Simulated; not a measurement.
# Lattice dynamics of TlSe (Pm-3m), part 2 of 2

Task: relax TlSe (Pm-3m), then find its harmonic phonons.

DFT PBEsol, scalar-relativistic, plane waves, PAW; PAW set soft_1.

So far. Step 3 (Tight relaxation): The forces vanish by symmetry and the pressure is 0.002 GPa, within the tolerances set. The cell now holds 24.35 Å³/atom. Step 4 (Modes at Γ): Before it was imposed, the acoustic sum rule was missed by 1.9e-5 eV/Å². Small misses are needed for a sound result but don't prove that mesh and cutoff are converged. The lowest optical mode is real, 48.0 cm⁻¹. The relaxed cell has a = 3.652 Å (conventional setting).

### Step 5. Response at finite wavevector

Stability and thermal properties need the whole zone. Linear response on a 4×4×4 q mesh gives force constants as far as a supercell of that size would.

Input file input.yaml:

```yaml
crystal:
  lattice:
    - [3.6518677249, 0.0, 0.0]
    - [0.0, 3.6518677249, 0.0]
    - [0.0, 0.0, 3.6518677249]
  atoms:
    - { symbol: Tl, position: [0.5, 0.5, 0.5] }
    - { symbol: Se, position: [0.0, 0.0, 0.0] }
kpoints:
  mp_grid: { grid: [12, 12, 12] }
hamiltonian:
  xc: pbesol
  pseudopotentials: { kind: paw, paw: { folder: soft_1 }, xc_functional: pbe }
scf:
  occupations: { method: methfessel_paxton, width: 0.2 }
output:
  eigenvalues: true
phonons:
  method: dfpt
  qmesh: [4, 4, 4]
  temperatures: { t_max: 1000, t_step: 50 }
  qpath:
    path:
      - [[0.0, 0.0, 0.0], [0.0, 0.5, 0.0], [0.5, 0.5, 0.0], [0.0, 0.0, 0.0], [0.5, 0.5, 0.5], [0.0, 0.5, 0.0]]
      - [[0.5, 0.5, 0.5], [0.5, 0.5, 0.0]]
    npoints: 10
```

Run with:

```bash
$ dft run input.yaml --threads 4 --pin off --max-ram 10240MiB --backend cpu --events-out ev --progress --plain --runs-dir out
```

Numbers of over 12 decimals in the logs are rounded to 6 here.

What it wrote:

```text
[...]
Crystal: 2 atoms, lattice volume = 48.702 Å³
Basis set: ecut = 420 eV, 949 PW (Γ), exchange–correlation on 50×50×50 points (8 copies of the dense FFT grid, shifted against one another)
Bands: 19, of which v1, the nominal top of the filled ones, is band 15 counted from 1 (14 counted from 0)
Symmetry: 48 space group operations
k-points: 84 of 1728
[...]
SCF iter   1: F=—  HF=-16722.746998 eV  |F-HF|=—  |Δ(HF+E_count)|=         —  Δρ=4.46e-2  dr2=1.88e0  ethr=3.10e-3  ⟨swp⟩=5.6  Hψ=7325  notcnv=0
[...]
SCF iter  11: F=-16722.069852 eV  HF=-16722.069852 eV  |F-HF|=0.00e0  |Δ(HF+E_count)|=  3.64e-12  S|Δr|=    0.00e0  Δρ=2.87e-8  dr2=4.36e-13  ethr=1.00e-12  ⟨swp⟩=5.1  Hψ=6188  notcnv=0
SCF 1 converged in 11 iterations: F = -16722.069852 eV  dr2 = 4.36e-13
[...]
phonons: the bands overlap, so this run is a metal and interpolates without the dipole-dipole term. If the crystal is really an insulator or semiconductor, its LO-TO splitting is missing
NSCF: frozen V_eff on 84 k-points
WARN: eigensolver did not converge in 2 slots of this pass, the one above among them; of largest residual over every band (k=81): 1 band(s) unlocked (lowest unlocked band 18, counted from 0; max residual 2.28e-5 eV among the unlocked bands, 2.28e-5 eV over every band); of lowest unlocked band (k=80): band 18
[...]
DFPT response loops at q = (0, 0, 0) (fractional): preconditioner auto → Kerker (q_TF=auto, 2.502 Å⁻¹) (partly filled bands, converged f_vac=0.000); β = 1.00, the filter's whole step (`scf.mixing.beta` (0.50) is not read by the response loops under this deck's `scf.mixing.preconditioner`; to damp them name `kerker` or `kerker_dos`, under which they read `scf.mixing.beta`, and type it under 1.00, their step now; both keys bind the ground state too); Broyden in place of MSR1
[...]
SCF converged after 11 iterations
[...]
Free energy (F): -16722.069852 eV
[...]
Internal energy: -16722.067171 eV  (E = F + TS)
E sigma→0 (E₀):  -16722.069182 eV
Entropy (-TS):   -0.002681 eV (-1.341 meV/atom)
Fermi energy:    9.787211 eV
[...]
--- Band table (eV; the first three rows and the last of 84) ---
  k-point 0: bands = [... 11 lower, 5.3015, 8.5938, 8.5938, 8.5938, 15.9018, 15.9018, 18.6285, 18.6285]
  k-point 1: bands = [... 11 lower, 5.0817, 8.6604, 8.6604, 8.6870, 15.9366, 16.0520, 18.3014, 18.3709]
  k-point 2: bands = [... 11 lower, 4.5291, 8.8507, 8.8507, 8.9387, 15.8401, 16.0382, 17.7053, 17.7053]
  k-point 83: bands = [... 11 lower, 7.0179, 7.7337, 7.7337, 7.7337, 10.5592, 10.5592, 10.5592, 25.5504]
--- Phonons (Γ-DFPT): 2 representative perturbations + reference (Σ response iterations 6) ---
  ASR residual: 1.847e-5 → 0.000e0 eV/Å²; symmetrization residual: 1.330e-5 eV/Å²
  ASR residual per site (eV/Å²): 6.21e-6 1.85e-5
  Γ frequencies (cm⁻¹): 0.00 0.00 0.00 48.01 48.01 48.01
--- Phonons (arbitrary-q DFPT): 10 irreducible q on the 4×4×4 mesh ---
  q = [0.0000, 0.0000, 0.0000] (star 1, of the zone-centre solve; hermiticity 5.51e-5, symmetrization 3.76e-11): -0.00 -0.00 0.00 48.01 48.01 48.01
  q = [0.0000, 0.0000, 0.2500] (star 6, 4 solved perturbations in 1848 linear systems a pass and spin channel, the states on 588 of 1728 k-point pairs; hermiticity 1.26e-5, symmetrization 7.02e-12): -26.41 -26.41 27.41 27.41 54.16 76.42
[...]
q = [0.0000, 0.2500, -0.5000] (star 12, 6 solved perturbations on 588 of 1728 k-point pairs; hermiticity 6.18e-6, symmetrization 1.36e-13): -69.17 26.35 40.51 60.48 82.86 94.36
[...]
sum rule: each row above includes the acoustic sum rule's correction from the zone centre's row sums; it moved no ω² by more than (0.25 cm⁻¹)²
  mesh force constants: q→R imaginary residual 2.57e-18; ASR residual 1.847e-5 → 0.000e0 eV/Å²; symmetrization residual 1.554e-15 eV/Å²
  interpolated dispersion: 62 rows × 6 modes
  density of states and harmonic sums: on the 20×20×20 q-mesh, interpolated from the force constants of a 4×4×4 supercell (no non-analytic term)
  largest difference from the sums on the solved wave vectors: F 2.29e-2 eV, S 2.40e-5 and C_V 3.97e-6 eV/K
  zero-point energy: 0.019274 eV/cell   skipped modes (ω ≤ 0): 214, of them read as no rigid motion or as one in doubt: 211 (7.369e-1 modes/cell left out, lowest -94.77 cm⁻¹)   left out of the sums: 1.23e-1 of the cell's modes: C_V's classical limit lies that fraction below 3 k_B per atom; for a crystal, a wire or a layer, F and S can be off by more, and a phonons.interpolated_qmesh denser along its periods is the remedy for the sampling
```

The job ended after 7.8 min (4 threads of Arm Neoverse V1, shared host; peak memory 2.2 GiB; 31 min of CPU time).

Numbers from this step:

```yaml
sum_rule_residual_before_enforcement: 1.85e-5 eV/Å²
lowest_frequency_on_the_path: -94.77 cm⁻¹
highest_frequency_on_the_path_or_at_a_solved_wavevector: 114.2 cm⁻¹
lowest_mode_on_the_q_mesh_acoustic_modes_at_gamma_apart: -94.77 cm⁻¹
```

Frequencies (cm⁻¹) solved at each irreducible wavevector; negative means imaginary. Frequencies by wavevector, by row:

```tsv
q in reciprocal lattice units	star	mode 1	mode 2	mode 3	mode 4	mode 5	mode 6
0 0 0	1	0	0	0	48	48	48
0 0 0.25	6	-26.4	-26.4	27.4	27.4	54.2	76.4
0 0 -0.5	3	-7.8	-7.8	30.6	30.6	75.5	81.5
0 0.25 0.25	12	-63.7	25.5	38	55.6	67.3	88
0 0.25 -0.5	12	-69.2	26.4	40.5	60.5	82.9	94.4
0 -0.5 -0.5	3	-94.8	18.8	51.8	51.8	114.2	114.2
0.25 0.25 0.25	8	44	44	44.7	61.2	80.2	80.2
0.25 0.25 -0.5	12	39.9	50.8	55.4	67.1	73.2	96.2
0.25 -0.5 -0.5	6	48.9	56.2	56.2	62.6	101.8	101.8
-0.5 -0.5 -0.5	1	62.7	62.7	62.7	87	87	87
```

Interpolated from a 4×4×4 q mesh. Phonon branches along the path, in cm⁻¹:

```tsv
point	branch 1	branch 2	branch 3	branch 4	branch 5	branch 6
Γ	0	0	0	48	48	48
X	-8	-8	31	31	76	82
M	-95	19	52	52	114	114
Γ	0	0	0	48	48	48
R	63	63	63	87	87	87
X	-8	-8	31	31	76	82
jump to R	63	63	63	87	87	87
M	-95	19	52	52	114	114
```

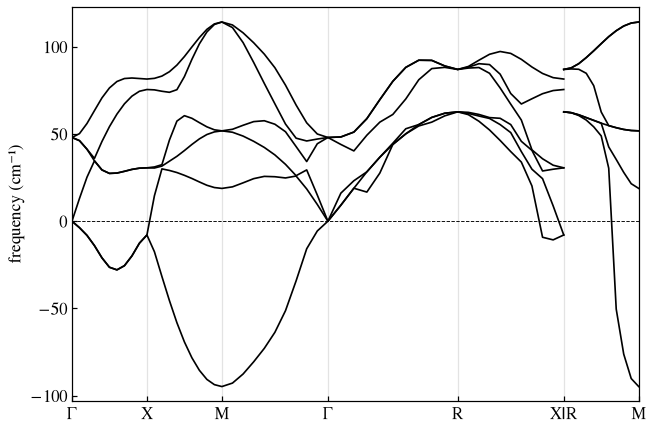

Phonon branches along the path.

The phonon density of states has structure finer than the step of the table below, so its rows give means over 10 cm⁻¹, whole bins alone (the curve runs from -95 to 115 cm⁻¹). Peaks (cm⁻¹: height): 29.0: 0.114, 59.0: 0.140, 97.0: 0.0649.

Tetrahedra on a 20×20×20 mesh, mean over bins of 2 cm-1. Interpolated from a 4×4×4 q mesh. The phonon density of states by wavenumber; means over each step:

```tsv
wavenumber (cm⁻¹)	phonon density of states (1/cm⁻¹/cell)
-90	0.00202
-80	0.00483
-70	0.00697
-60	0.00851
-50	0.00962
-40	0.0102
-30	0.0123
-20	0.00932
-10	0.00650
0	0.00582
10	0.00605
20	0.0161
30	0.0817
40	0.0722
50	0.0733
60	0.0860
70	0.0382
80	0.0371
90	0.0581
100	0.0437
110	0.0114
```

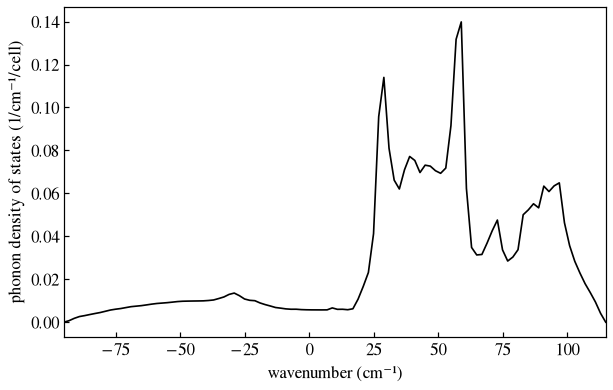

Phonon density of states, plotted against wavenumber.

The partial phonon density of states has structure finer than the step of the table below, so its rows give means over 10 cm⁻¹, whole bins alone (the curve runs from -104 to 127 cm⁻¹). Peaks (cm⁻¹: height): Se -51.6: 0.0155, -40.0: 0.0162, 38.3: 0.0296, 55.7: 0.0289, 70.2: 0.0245, 94.9: 0.0593; Tl 28.2: 0.0876, 57.2: 0.0974.

Phonopy on the run's constants, 15x15x15 mesh, Gaussian sigma 2.0 cm-1. Interpolated from a 4×4×4 q mesh. The partial phonon density of states by wavenumber; means over each step; values in 1/cm⁻¹/cell:

```tsv
wavenumber (cm⁻¹)	Se	Tl
-90	0.00207	0
-80	0.00546	9.9e-6
-70	0.00643	3.0e-5
-60	0.00865	4.3e-5
-50	0.0110	4.9e-5
-40	0.0117	8.0e-5
-30	0.0107	2.1e-4
-20	0.00958	5.8e-4
-10	0.00550	8.7e-4
0	0.00101	3.9e-4
10	0.00330	0.00180
20	0.00197	0.0117
30	0.0127	0.0729
40	0.0224	0.0540
50	0.0124	0.0580
60	0.0198	0.0650
70	0.0182	0.0205
80	0.0327	0.00545
90	0.0530	0.00391
100	0.0398	0.00343
110	0.0112	9.8e-4
120	2.6e-4	2.1e-5
```

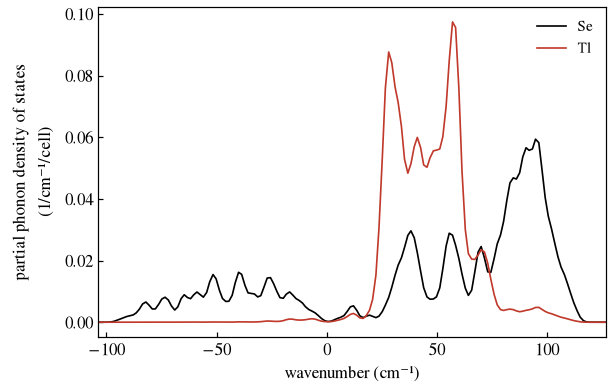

Partial phonon density of states against wavenumber.

Second derivatives of the energy by pair, one row for each kind of neighbour of each atom listed. Each entry sums the pair over the periodic images of the supercell that the q mesh stands for, and in a polar crystal it holds the long-range dipole part too. Force constants by pair, by row:

```tsv
atom	neighbour	distance (Å)	third of the trace (eV/Å²)	along the pair's line (eV/Å²)
Tl1	itself	0	1.858	–
Tl1	Se	3.163	-0.0409	-0.3078
Tl1	Tl	3.652	-0.1607	-0.6484
Tl1	Tl	5.165	-0.0101	-0.088
Tl1	Se	6.056	0.0017	0.0267
Tl1	Tl	6.325	-0.0432	-0.1417
Tl1	Tl	7.304	-0.0125	-0.0503
Se2	itself	0	1.198	–
Se2	Tl	3.163	-0.0409	-0.3078
Se2	Se	3.652	-0.2195	-0.8685
Se2	Se	5.165	0.0359	0.1913
Se2	Tl	6.056	0.0017	0.0267
Se2	Se	6.325	0.0145	0.0374
Se2	Se	7.304	-0.0472	-0.2816
```

Symmetry leaves 10 wavevectors to solve. The lowest mode among them, the acoustic zeros apart, lies at q = (0, -0.5, -0.5) and is imaginary, 94.8i cm⁻¹, so the energy falls along it.

### Step 6. Another isotope, element Se, natural mass 78.971 amu

An isotope changes the mass and not the force constants, so no new electronic calculation is needed; the shifts show which modes move this element.

The same force constants with the mass of Se changed from 78.971 to 81.917 u (phonopy, no LO-TO term). Both lists are sorted by frequency; levels can cross, so a row need not hold one and the same mode. Modes under 3 cm⁻¹ are left out. Isotope shifts, by row:

```tsv
q	rank	natural mass (cm⁻¹)	changed mass (cm⁻¹)
0 0 0	4	48.01	47.39
0 0 0	5	48.01	47.39
0 0 0	6	48.01	47.39
0 0 0.25	1	-26.41	-25.95
0 0 0.25	2	-26.41	-25.95
0 0 0.25	3	27.41	27.39
0 0 0.25	4	27.41	27.39
0 0 0.25	5	54.16	54.09
0 0 0.25	6	76.42	75.13
0 0 -0.5	1	-7.85	-7.71
0 0 -0.5	2	-7.85	-7.71
0 0 -0.5	3	30.63	30.63
0 0 -0.5	4	30.63	30.63
0 0 -0.5	5	75.53	75.53
0 0 -0.5	6	81.51	80.03
0 0.25 0.25	1	-63.68	-62.53
0 0.25 0.25	2	25.52	25.52
0 0.25 0.25	3	38.02	37.95
0 0.25 0.25	4	55.57	55.23
0 0.25 0.25	5	67.34	66.52
0 0.25 0.25	6	87.99	86.54
```

A mode of this element alone would shift by -1.81 %. The highest zone-centre frequency without the field goes from 48.0 to 47.4 cm⁻¹ (-1.3 %). The product of the frequency ratios over all optical modes at Γ is 0.962; the product rule, (m/m′)^(3k/2) (M′/M)^(3/2) with k = 1 such atoms and M the mass of the cell, gives 0.961.

### Step 7. Another isotope, element Tl, natural mass 204.38 amu

The same for Tl, from 204.38 to 202.97 u.

The same force constants with the mass of Tl changed from 204.380 to 202.972 u (phonopy, no LO-TO term). Both lists are sorted by frequency; levels can cross, so a row need not hold one and the same mode. Modes under 3 cm⁻¹ are left out. Isotope shifts, by row:

```tsv
q	rank	natural mass (cm⁻¹)	changed mass (cm⁻¹)
0 0 0	4	48.01	48.06
0 0 0	5	48.01	48.06
0 0 0	6	48.01	48.06
0 0 0.25	1	-26.41	-26.41
0 0 0.25	2	-26.41	-26.41
0 0 0.25	3	27.41	27.5
0 0 0.25	4	27.41	27.5
0 0 0.25	5	54.16	54.33
0 0 0.25	6	76.42	76.44
0 0 -0.5	1	-7.85	-7.85
0 0 -0.5	2	-7.85	-7.85
0 0 -0.5	3	30.63	30.74
0 0 -0.5	4	30.63	30.74
0 0 -0.5	5	75.53	75.79
0 0 -0.5	6	81.51	81.51
0 0.25 0.25	1	-63.68	-63.68
0 0.25 0.25	2	25.52	25.61
0 0.25 0.25	3	38.02	38.14
0 0.25 0.25	4	55.57	55.7
0 0.25 0.25	5	67.34	67.41
0 0.25 0.25	6	87.99	88.02
```

A mode of this element alone would shift by +0.35 %. The highest zone-centre frequency without the field goes from 48.0 to 48.1 cm⁻¹ (+0.1 %). The product of the frequency ratios over all optical modes at Γ is 1.003; the product rule, (m/m′)^(3k/2) (M′/M)^(3/2) with k = 1 such atoms and M the mass of the cell, gives 1.003.

### Step 8. Outcome

| Quantity | Value |
| --- | --- |
| space group after relaxation (within 0.01 Å) | Pm-3m |
| volume per atom | 24.4 Å³ |
| electronic character | no gap on this mesh |
| highest optical mode at the zone centre (no LO-TO term) | 48.0 cm⁻¹ |
| lowest optical zone-centre mode | 48.0 cm⁻¹ |
| lowest mode on the q mesh (acoustic modes at Γ apart) | -94.8 cm⁻¹ |
| highest frequency on the path or at a solved wavevector | 114 cm⁻¹ |
| imaginary modes on the 4×4×4 q mesh | yes |

In words: Modes are clearly imaginary (beyond 10i cm⁻¹) at 4 of the 10 irreducible wavevectors, most at q = (0, -0.5, -0.5) (94.8i cm⁻¹), so this structure is not a minimum of the energy. The optical modes at Γ form one degenerate level at 48 cm⁻¹. The highest mode in this list at Γ, 48.0 cm⁻¹, is mostly motion of Se (72 % of the kinetic energy). With no gap, or one that is small against the smearing, the frequencies hang on the k mesh and the smearing, most of all near Kohn anomalies. The phonon runs are without spin polarisation, although the cell has an odd electron count. Spin-orbit coupling is left out, which can matter for the heavy elements here. The PAW files were made for PBE and serve the other functionals too. A phonon run warned that its eigensolver left some bands unconverged in a pass. These are harmonic frequencies at zero temperature: anharmonic shifts, linewidths and thermal expansion are left out.

[Logs are printed without paths, hosts, clocks, repeated set-up lines and the standing remarks that a program may print on its own settings, such as how far it seeks lower states.]

[Hosts, paths, dates, database ids (printed as entryN), source tags and the programs' standing remarks are cut or masked in the printed files.]
